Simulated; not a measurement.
# The substitutional impurity Re_W in Na2WO4 (Fd-3m) at charge +1

One charge state (+1) of a substitutional impurity in Na2WO4 (Fd-3m), run in a cell of 56 host atoms with 1 W taken out and 1 Re put in.

Program: an electronic-structure code. Level of theory: plane-wave PAW DFT, PBEsol; relaxation and single points of a defect supercell at fixed charge in a uniform background. Results are calculated unless marked as measured.

### Step 1. The structure

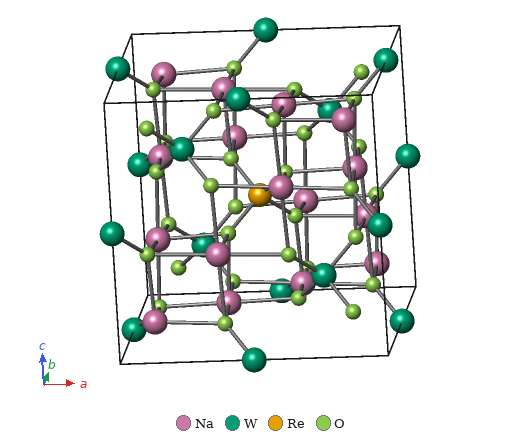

The cell as given, slightly off an axis (sodium pink, tungsten teal, rhenium orange, oxygen green). Some periodic images of atoms are drawn too.

The cell holds 56 atoms: 16 Na, 7 W, 1 Re and 32 O. Cell: a = 9.109 Å, b = 9.109 Å, c = 9.109 Å, α = 90.0°, β = 90.0°, γ = 90.0°. It derives from Na2WO4 (space group Fd-3m). Nearest the centre at fractional (0.500, 0.500, 0.500): Re24 at 0.00 Å, O53 at 1.79 Å, O42 at 1.79 Å, O47 at 1.79 Å, O52 at 1.79 Å, O25 at 3.75 Å, O31 at 3.75 Å, O26 at 3.75 Å. The cell carries charge +1.

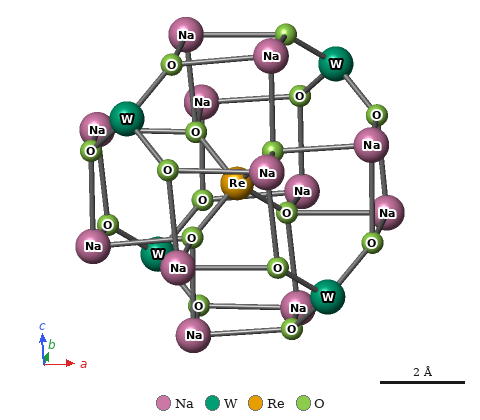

The atoms within 5 Å of the centre.

The host's dielectric constants go in as inputs: 2.87 for the electrons alone, 6.09 with the ions, computed on the host (DFPT, PBEsol).

The cell's shortest repeat is 9.1 Å.

### Step 2. Geometry, PBEsol

Each atom starts 0.05 Å or so off its site in a random direction: a symmetric start keeps its symmetry, and would miss off-centre moves and Jahn–Teller distortions. Forces are taken at the zone centre alone. The cell holds 1 electron fewer than the neutral one, with a uniform background that keeps it neutral on the whole.

qp1.relax/input.yaml

```yaml
crystal:
  lattice:
    - [9.10910608, 0.0, 0.0]
    - [0.0, 9.10910608, 0.0]
    - [0.0, 0.0, 9.10910608]
  atoms:
    - { symbol: Na, position: [0.125, 0.375, 0.375] }
    - { symbol: Na, position: [0.125, 0.875, 0.875] }
    - { symbol: Na, position: [0.625, 0.375, 0.875] }
    - { symbol: Na, position: [0.625, 0.875, 0.375] }
    - { symbol: Na, position: [0.375, 0.125, 0.375] }
    - { symbol: Na, position: [0.375, 0.625, 0.875] }
    - { symbol: Na, position: [0.875, 0.125, 0.875] }
    - { symbol: Na, position: [0.875, 0.625, 0.375] }
    - { symbol: Na, position: [0.375, 0.375, 0.125] }
    - { symbol: Na, position: [0.375, 0.875, 0.625] }
    - { symbol: Na, position: [0.875, 0.375, 0.625] }
    - { symbol: Na, position: [0.875, 0.875, 0.125] }
    - { symbol: Na, position: [0.125, 0.125, 0.125] }
    - { symbol: Na, position: [0.125, 0.625, 0.625] }
    - { symbol: Na, position: [0.625, 0.125, 0.625] }
    - { symbol: Na, position: [0.625, 0.625, 0.125] }
    - { symbol: W, position: [0.25, 0.25, 0.75] }
    - { symbol: W, position: [0.25, 0.75, 0.25] }
    - { symbol: W, position: [0.75, 0.25, 0.25] }
    - { symbol: W, position: [0.75, 0.75, 0.75] }
    - { symbol: W, position: [0.0, 0.0, 0.5] }
    - { symbol: W, position: [0.0, 0.5, 0.0] }
    - { symbol: W, position: [0.5, 0.0, 0.0] }
    - { symbol: Re, position: [0.5, 0.5, 0.5] }
    - { symbol: O, position: [0.36328797, 0.13671203, 0.63671203] }
    - { symbol: O, position: [0.36328797, 0.63671203, 0.13671203] }
    - { symbol: O, position: [0.86328797, 0.13671203, 0.13671203] }
    - { symbol: O, position: [0.86328797, 0.63671203, 0.63671203] }
    - { symbol: O, position: [0.13671203, 0.36328797, 0.63671203] }
    - { symbol: O, position: [0.13671203, 0.86328797, 0.13671203] }
    - { symbol: O, position: [0.63671203, 0.36328797, 0.13671203] }
    - { symbol: O, position: [0.63671203, 0.86328797, 0.63671203] }
    - { symbol: O, position: [0.13671203, 0.13671203, 0.86328797] }
    - { symbol: O, position: [0.13671203, 0.63671203, 0.36328797] }
    - { symbol: O, position: [0.63671203, 0.13671203, 0.36328797] }
    - { symbol: O, position: [0.63671203, 0.63671203, 0.86328797] }
    - { symbol: O, position: [0.36328797, 0.36328797, 0.86328797] }
    - { symbol: O, position: [0.36328797, 0.86328797, 0.36328797] }
    - { symbol: O, position: [0.86328797, 0.36328797, 0.36328797] }
    - { symbol: O, position: [0.86328797, 0.86328797, 0.86328797] }
    - { symbol: O, position: [0.38671203, 0.11328797, 0.11328797] }
    - { symbol: O, position: [0.38671203, 0.61328797, 0.61328797] }
    - { symbol: O, position: [0.88671203, 0.11328797, 0.61328797] }
    - { symbol: O, position: [0.88671203, 0.61328797, 0.11328797] }
    - { symbol: O, position: [0.11328797, 0.38671203, 0.11328797] }
    - { symbol: O, position: [0.11328797, 0.88671203, 0.61328797] }
    - { symbol: O, position: [0.61328797, 0.38671203, 0.61328797] }
    - { symbol: O, position: [0.61328797, 0.88671203, 0.11328797] }
    - { symbol: O, position: [0.11328797, 0.11328797, 0.38671203] }
    - { symbol: O, position: [0.11328797, 0.61328797, 0.88671203] }
    - { symbol: O, position: [0.61328797, 0.11328797, 0.88671203] }
    - { symbol: O, position: [0.61328797, 0.61328797, 0.38671203] }
    - { symbol: O, position: [0.38671203, 0.38671203, 0.38671203] }
    - { symbol: O, position: [0.38671203, 0.88671203, 0.88671203] }
    - { symbol: O, position: [0.88671203, 0.38671203, 0.88671203] }
    - { symbol: O, position: [0.88671203, 0.88671203, 0.38671203] }
  host:
    repeats: [1, 1, 1]
    atoms:
      - { symbol: Na, position: [0.125, 0.375, 0.375] }
      - { symbol: Na, position: [0.125, 0.875, 0.875] }
      # ... 54 more atoms of the perfect host
total_charge: 1
basis:
  ecutwfc: 420
  xc_grid: 2
hamiltonian:
  xc: pbesol
kpoints:
  mp_grid: { grid: [1, 1, 1] }
scf:
  occupations: { method: fixed }
  max_iter: 60
output:
  forces: true
  charged_corrections:
    epsilon: 2.87
    static_epsilon: 6.09
    defect_position: [0.5, 0.5, 0.5]
relax:
  f_tol: 0.02
  max_steps: 80
  random_displacement: { amplitude: 0.05, seed: 3850 }
checkpoint:
  write: "../qp1.relax.run"
  compress: false
  write_wavefunctions: true
  write_every: 100000
```

Launch:

```sh
$ dft run input.yaml --threads 4 --pin off --max-ram 6594MiB --backend cpu --events-out ev --progress --plain --runs-dir out
```

Numbers of over 12 decimals in the logs are rounded to 6 here.

The log of the run:

```text
[... repeated set-up lines and file paths are left out, and long positions are rounded to six places ...]
Engine: dft, aarch64-unknown-linux-gnu
Pseudopotentials: kind: paw
Pseudopotential: Na, paw, valence charge 9, recommended cutoff 420 eV (normal), Na.paw
Pseudopotential: W, paw, valence charge 14, recommended cutoff 420 eV (normal), W.paw
Pseudopotential: Re, paw, valence charge 15, recommended cutoff 420 eV (normal), Re.paw
Pseudopotential: O, paw, valence charge 6, recommended cutoff 420 eV (normal), O.paw
Functional definition: PBEsol
  exchange = pbesol_x
  correlation = pbesol_c
Crystal: 56 atoms, lattice volume = 755.835 Å³
Basis set: ecut = 420 eV, 14771 PW (Γ), exchange–correlation on 128×128×128 points (8 copies of the dense FFT grid, shifted against one another)
Bands: 280, of which v1, the nominal top of the filled ones, is band 224 counted from 1 (223 counted from 0)
Symmetry: 1 space group operations
k-points: 1
Non-local potential: Na, projectors of the file, l = 0: 3, l = 1: 2, l = 2: 1
Non-local potential: W, projectors of the file, l = 0: 3, l = 1: 2, l = 2: 2, l = 3: 1
Non-local potential: Re, projectors of the file, l = 0: 3, l = 1: 2, l = 2: 2, l = 3: 1
Non-local potential: O, projectors of the file, l = 0: 2, l = 1: 2, l = 2: 1
PAW form: soft (Blöchl's): semilocal exchange-correlation on the pseudo side does not see the compensation charge
PAW frozen core: Na, regenerated for the run's functional, and the local potential with it (the file was generated under x = pbe(κ = 0.804, μ = 0.219515), c = pbe(β = 0.066725))
PAW frozen core: W, regenerated for the run's functional, and the local potential with it (the file was generated under x = pbe(κ = 0.804, μ = 0.219515), c = pbe(β = 0.066725))
PAW frozen core: Re, regenerated for the run's functional, and the local potential with it (the file was generated under x = pbe(κ = 0.804, μ = 0.219515), c = pbe(β = 0.066725))
PAW frozen core: O, regenerated for the run's functional, and the local potential with it (the file was generated under x = pbe(κ = 0.804, μ = 0.219515), c = pbe(β = 0.066725))
PAW one-centre angular grid: Na, 110 points (default); XC on 64 Gauss nodes
PAW one-centre angular grid: W, 590 points (default); XC on 64 Gauss nodes
PAW one-centre angular grid: Re, 590 points (default); XC on 64 Gauss nodes
PAW one-centre angular grid: O, 110 points (default); XC on 64 Gauss nodes
Initial density: superposition of atomic densities (neutral atoms scaled as one to the charged cell's electrons: chi_scale 0, normalization atom), corrected by the library's trained network
Initial wavefunctions: pseudopotential atomic-orbital guess
Functional: x = pbesol(κ = 0.804, μ = 0.123457), c = pbesol(β = 0.046)
SCF iter   1: F=—  HF=-124137.153854 eV  |F-HF|=—  |Δ(HF+E_count)|=         —  Δρ=1.38e-2  dr2=2.19e0  ethr=1.77e-3  ⟨swp⟩=5.0  Hψ=804  notcnv=0  defer=54
preconditioner: auto → Resta (q_TF=auto, 2.501 Å⁻¹)  ε∞=3.5  [insulator: Δε(μ)=2.807 eV  Ē_g=16.160 eV  n_scr=202 (ndim 8)  ℏωp=25.3 eV  f_vac=0.049  ε∞_Penn≈3.5]
SCF iter   2: F=—  HF=-124136.721816 eV  |F-HF|=—  |Δ(HF+E_count)|=   4.32e-1  Δρ=6.89e-3  dr2=5.18e-1  ethr=4.89e-4  ⟨swp⟩=2.0  Hψ=427  notcnv=0  defer=54
SCF iter   3: F=—  HF=-124136.623339 eV  |F-HF|=—  |Δ(HF+E_count)|=   9.85e-2  Δρ=2.12e-3  dr2=1.07e-1  ethr=1.16e-4  ⟨swp⟩=2.0  Hψ=327  notcnv=0  defer=54
SCF iter   4: F=—  HF=-124136.587059 eV  |F-HF|=—  |Δ(HF+E_count)|=   3.63e-2  Δρ=2.07e-3  dr2=5.05e-2  ethr=2.40e-5  ⟨swp⟩=2.0  Hψ=427  notcnv=0  defer=54
SCF iter   5: F=—  HF=-124136.577041 eV  |F-HF|=—  |Δ(HF+E_count)|=   1.00e-2  Δρ=1.07e-3  dr2=1.28e-2  ethr=1.13e-5  ⟨swp⟩=3.0  Hψ=360  notcnv=0  defer=54
SCF iter   6: F=—  HF=-124136.574880 eV  |F-HF|=—  |Δ(HF+E_count)|=   2.16e-3  Δρ=3.72e-4  dr2=1.30e-3  ethr=2.87e-6  ⟨swp⟩=2.0  Hψ=426  notcnv=0  defer=54
SCF iter   7: F=—  HF=-124136.582391 eV  |F-HF|=—  |Δ(HF+E_count)|=   7.51e-3  Δρ=1.93e-4  dr2=2.57e-4  ethr=2.91e-7  ⟨swp⟩=2.0  Hψ=383  notcnv=0  defer=54
SCF iter   8: F=—  HF=-124136.582454 eV  |F-HF|=—  |Δ(HF+E_count)|=   6.31e-5  Δρ=8.48e-5  dr2=5.63e-5  ethr=5.74e-8  ⟨swp⟩=2.0  Hψ=315  notcnv=0  defer=54
SCF iter   9: F=-124136.582460 eV  HF=-124136.582457 eV  |F-HF|=3.29e-6  |Δ(HF+E_count)|=   2.39e-6  Δρ=2.72e-5  dr2=4.54e-6  ethr=2.23e-9  ⟨swp⟩=2.0  Hψ=864  notcnv=0
SCF 1 converged in 9 iterations: F = -124136.582460 eV  dr2 = 4.54e-6
  greatest PAW one-centre occupation: 1.000 electrons in one spin orbital (limit 2), on the W atom at site 22 (counted from 0), in its partial waves of l = 0
relax step   1: F+E_penalty+E_count = -124136.58245982 eV  Δ(F+E_penalty+E_count) = +0.000e0 eV  max|allowed force component| = 4.606e0 eV/Å  Δτ_max = 0.0000 Å  (9 SCF iters, dr2 threshold 1.00e-5 eV, accepted)
[... the SCF cycles and remarks between the steps are left out from here to the last step ...]
relax step   2: F+E_penalty+E_count = -124138.25848156 eV  Δ(F+E_penalty+E_count) = -1.676e0 eV  max|allowed force component| = 6.964e-1 eV/Å  Δτ_max = 0.1060 Å  (7 SCF iters, dr2 threshold 1.00e-4 eV, accepted)
relax step   3: F+E_penalty+E_count = -124138.39326803 eV  Δ(F+E_penalty+E_count) = -1.348e-1 eV  max|allowed force component| = 4.003e-2 eV/Å  Δτ_max = 0.0772 Å  (7 SCF iters, dr2 threshold 3.03e-5 eV, accepted)
SCF iter   1: F=—  HF=-124138.388658 eV  |F-HF|=—  |Δ(HF+E_count)|=         —  Δρ=6.80e-4  dr2=1.84e-3  ethr=7.85e-6  ⟨swp⟩=5.0  Hψ=502  notcnv=0  defer=54
SCF iter   2: F=—  HF=-124138.388321 eV  |F-HF|=—  |Δ(HF+E_count)|=   3.37e-4  Δρ=3.71e-4  dr2=5.64e-4  ethr=4.11e-7  ⟨swp⟩=2.0  Hψ=382  notcnv=0  defer=54
SCF iter   3: F=—  HF=-124138.388232 eV  |F-HF|=—  |Δ(HF+E_count)|=   8.88e-5  Δρ=2.02e-4  dr2=2.62e-4  ethr=1.26e-7  ⟨swp⟩=2.0  Hψ=358  notcnv=0  defer=50
SCF iter   4: F=—  HF=-124138.388177 eV  |F-HF|=—  |Δ(HF+E_count)|=   5.50e-5  Δρ=4.23e-5  dr2=1.34e-5  ethr=5.85e-8  ⟨swp⟩=2.0  Hψ=385  notcnv=0  defer=50
SCF iter   5: F=—  HF=-124138.394357 eV  |F-HF|=—  |Δ(HF+E_count)|=   6.18e-3  Δρ=2.93e-5  dr2=4.34e-6  ethr=2.99e-9  ⟨swp⟩=2.0  Hψ=446  notcnv=0  defer=50
SCF iter   6: F=—  HF=-124138.394359 eV  |F-HF|=—  |Δ(HF+E_count)|=   1.87e-6  Δρ=1.15e-5  dr2=8.58e-7  ethr=9.68e-10  ⟨swp⟩=2.0  Hψ=322  notcnv=0  defer=50
SCF iter   7: F=—  HF=-124138.394359 eV  |F-HF|=—  |Δ(HF+E_count)|=   4.45e-7  Δρ=6.84e-6  dr2=3.77e-7  ethr=1.91e-10  ⟨swp⟩=2.0  Hψ=356  notcnv=0  defer=50
SCF iter   8: F=-124138.394359 eV  HF=-124138.394359 eV  |F-HF|=7.57e-9  |Δ(HF+E_count)|=   5.66e-8  Δρ=1.79e-6  dr2=2.60e-8  ethr=2.23e-11  ⟨swp⟩=2.0  Hψ=857  notcnv=0
SCF 4 converged in 8 iterations: F = -124138.394359 eV  dr2 = 2.60e-8
relax step   4: F+E_penalty+E_count = -124138.39435892 eV  Δ(F+E_penalty+E_count) = -1.091e-3 eV  max|allowed force component| = 4.939e-3 eV/Å  Δτ_max = 0.0083 Å  (8 SCF iters, accepted)
NSCF: frozen V_eff on 1 k-points
the band table was solved once a step of the walk had ended and its energy, with any forces and stress, was formed, with the checks that follow a solve (1130 applications of the Hamiltonian). They found nothing against the state; [...]
SCF converged after 8 iterations
Free energy (F): -124138.394359 eV
Harris-Foulkes:  -124138.394359 eV  (|F-HF|=7.57e-9)
Internal energy: -124138.394359 eV  (E = F + TS)
E sigma→0 (E₀):  -124138.394359 eV
Fermi energy:    4.454424 eV
--- Per-component energies (eV) ---
  E_band       = -5867.819698
  E_kinetic    = 11172.476560
  E_local      = -40604.440610  (includes V_loc(G=0)·N_el)
  E_nonlocal   = 3464.410516
  E_hartree    = 14304.972891
  E_xc         = -5177.836505
  E_vxc        = -5723.694199  (∫ρ·V_xc dr)
  E_paw        = -76503.712914  (= ΣΔE_a)
  E_vpaw       = -2786.604392  (= ΣTr[D̂ρ^β])
  E_aug_tail   = 0.078871  (compensation charges beyond the density's cutoff)
  E_ewald      = -30798.133288
  E_core_change = 3.790120  (= ΣΔE_core)
  E_smearing   = -0.000000  (= −TS)
  E_closure    = 0.000000  (closes the sum)
  E_deformation_potential = 14.223759  (in the stress; not in F)
  Σ components = -124138.394359   (vs F -124138.394359, Δ=0.00e0)
--- Forces (eV/Å), atoms counted from 1 ---
  atom   1  Na    -0.00125193    -0.00129728     0.00008497
  atom   2  Na     0.00029977     0.00031134     0.00018352
  [... 21 atoms left out ...]
  atom  24  Re     0.00024566    -0.00001701    -0.00109812
  [... 1 atom left out ...]
  atom  26  O      0.00027851    -0.00040892     0.00216377
  [... 4 atoms left out ...]
  atom  31  O     -0.00123063    -0.00010748     0.00126770
  [... 4 atoms left out ...]
  atom  36  O      0.00018458     0.00013785    -0.00210093
  atom  37  O      0.00072094     0.00006170    -0.00325389
  [... 1 atom left out ...]
  atom  39  O     -0.00179444     0.00068303     0.00135010
  [... 2 atoms left out ...]
  atom  42  O     -0.00332374     0.00435581     0.00468171
  [... 4 atoms left out ...]
  atom  47  O      0.00493973    -0.00459107     0.00399890
  [... 4 atoms left out ...]
  atom  52  O      0.00457122     0.00434578    -0.00435486
  atom  53  O     -0.00364658    -0.00432958    -0.00483369
  [... 3 atoms left out ...]
  max |Σ_I F_I| component: 5.33e-5 eV/Å
--- Charged-cell corrections in eV (Makov–Payne, q = +1.000 e, ε = 6.090) ---
  F (periodic)     = -124138.394359  (uncorrected; the corrections below are reported, never added to it)
  E_corr1          = +0.368242  (monopole, q²α_M/2εL)
  F Makov-Payne    = -124138.026117  (F + E_corr1; no measured alignment; for a localised charge, not one spread in a band: unchecked)
  no potential alignment in this run, which stands beside a crystal: run the host's input off dft write-host-input, and read the two finished runs by dft place-levels (neither reads a slab, a wire or a sheet, whose cell leaves a vacuum)
--- Band table (eV) ---
  k-point 0: bands = ["-76.8146", "-68.3691", "-68.3685", "-68.3684", [... 272 left out ...] "14.3383", "14.4487", "14.4488", "14.4489"]
--- Relaxed structure (4 steps of the walk, 4 accepted, 0 SCFs on fresh bases) ---
  F+E_penalty+E_count = -124138.39435892 eV   max|allowed force component| = 4.939e-3 eV/Å
  atoms:
    - { symbol: Na, position: [0.117188, 0.372643, 0.371640] }
    - { symbol: Na, position: [0.124708, 0.875952, 0.875018] }
    [... 21 atoms left out ...]
    - { symbol: Re, position: [0.500501, 0.500098, 0.499207] }
    [... 1 atom left out ...]
    - { symbol: O, position: [0.367503, 0.633215, 0.140533] }
    [... 4 atoms left out ...]
    - { symbol: O, position: [0.633755, 0.367051, 0.140540] }
    [... 4 atoms left out ...]
    - { symbol: O, position: [0.633619, 0.633182, 0.857779] }
    - { symbol: O, position: [0.367438, 0.366967, 0.857864] }
    [... 1 atom left out ...]
    - { symbol: O, position: [0.859301, 0.367032, 0.366048] }
    [... 2 atoms left out ...]
    - { symbol: O, position: [0.390530, 0.610032, 0.609119] }
    [... 4 atoms left out ...]
    - { symbol: O, position: [0.610439, 0.390171, 0.609157] }
    [... 4 atoms left out ...]
    - { symbol: O, position: [0.610442, 0.610031, 0.389270] }
    - { symbol: O, position: [0.390580, 0.390142, 0.389262] }
    [... 3 atoms left out ...]
```

Elapsed: 17 s, on 4 threads of Arm Neoverse V2, shared host; peak memory 1 GiB; 61 s of CPU time.

Relaxation path:

| step | energy less that of the first step (eV) | largest force component (eV/Å) |
| --- | --- | --- |
| 1 | 0.0000 | 4.6056 |
| 2 | -1.6760 | 0.6964 |
| 3 | -1.8108 | 0.0400 |
| 4 | -1.8119 | 0.0049 |

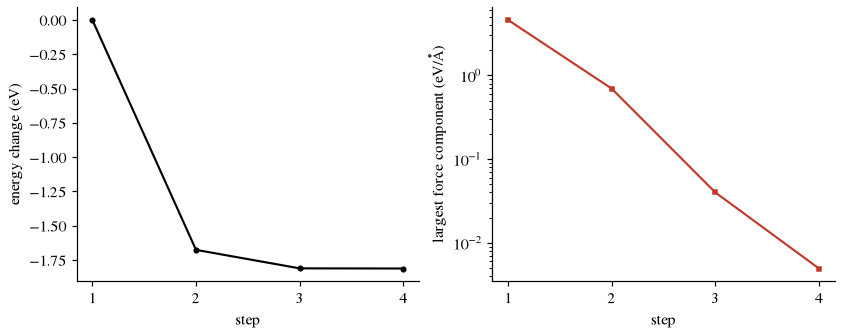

Energy and largest force along the relaxation.

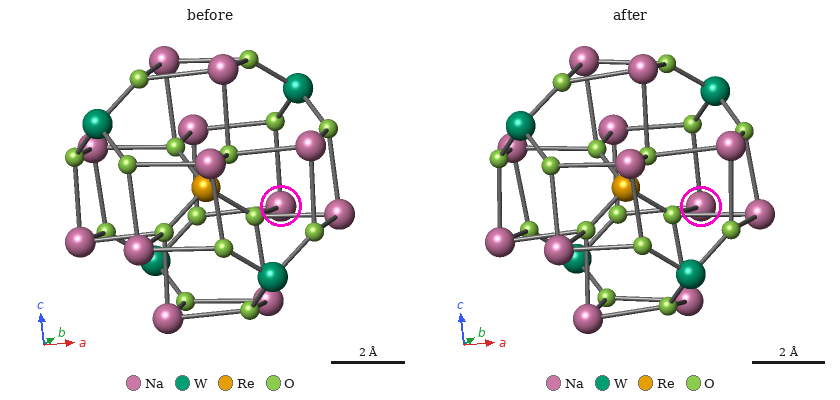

Before and after: the atoms that start within 5 Å of the centre. Na4, which moves most, is ringed if it is among them.

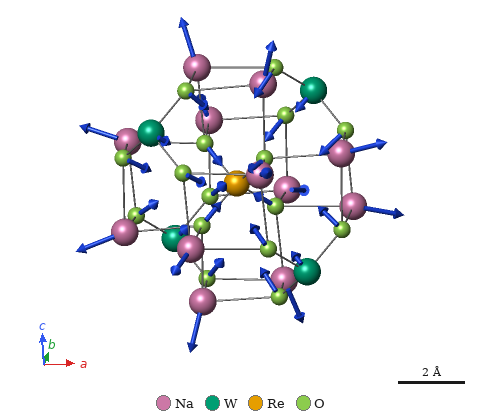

Displacements in the relaxation from the typed sites near the centre, exaggerated, the mean shift taken out; the longest in the cell stands for 0.08 Å.

The atoms that moved most (Å, from the sites as typed, ahead of the random displacement, the mean shift of all atoms taken out):

| atom | dx | dy | dz | length |
| --- | --- | --- | --- | --- |
| Na4 | 0.023 | 0.078 | -0.023 | 0.085 |
| Na14 | -0.078 | 0.023 | 0.023 | 0.085 |
| Na15 | 0.023 | -0.077 | 0.023 | 0.084 |
| Na16 | 0.023 | 0.023 | -0.077 | 0.084 |
| Na6 | -0.023 | 0.023 | 0.077 | 0.084 |
| Na8 | 0.077 | 0.023 | -0.023 | 0.084 |
| Na3 | 0.023 | -0.023 | 0.077 | 0.084 |
| Na11 | 0.077 | -0.024 | 0.022 | 0.083 |

The largest force component ends at 0.0049 eV/Å, within the tolerance of 0.02 eV/Å. The energy fell by 1.81 eV, counted from the randomly displaced start.

Neighbours of Re24 at the end:

| atom | distance (Å) |
| --- | --- |
| O52 | 1.735 |
| O47 | 1.735 |
| O42 | 1.735 |
| O53 | 1.735 |
| O36 | 3.689 |
| O34 | 3.689 |
| O28 | 3.689 |
| O29 | 3.689 |
| O32 | 3.689 |
| O35 | 3.689 |
| O26 | 3.690 |
| O37 | 3.690 |
| O25 | 3.690 |
| O38 | 3.690 |
| O31 | 3.690 |
| O39 | 3.691 |

[end of part 1 of 2]

[Logs are printed without paths, hosts, clocks, repeated set-up lines and the standing remarks that a program may print on its own settings, such as how far it seeks lower states.]

[Hosts, paths, dates, database ids (printed as entryN), source tags and the programs' standing remarks are cut or masked in the printed files.]

[A defect's name tells the site on which it was built; relaxed atoms can leave that site.]

[For some hosts the program warned that the k-mesh of the response run may be too coarse for force constants and the static dielectric constant; such warnings are not shown here.]
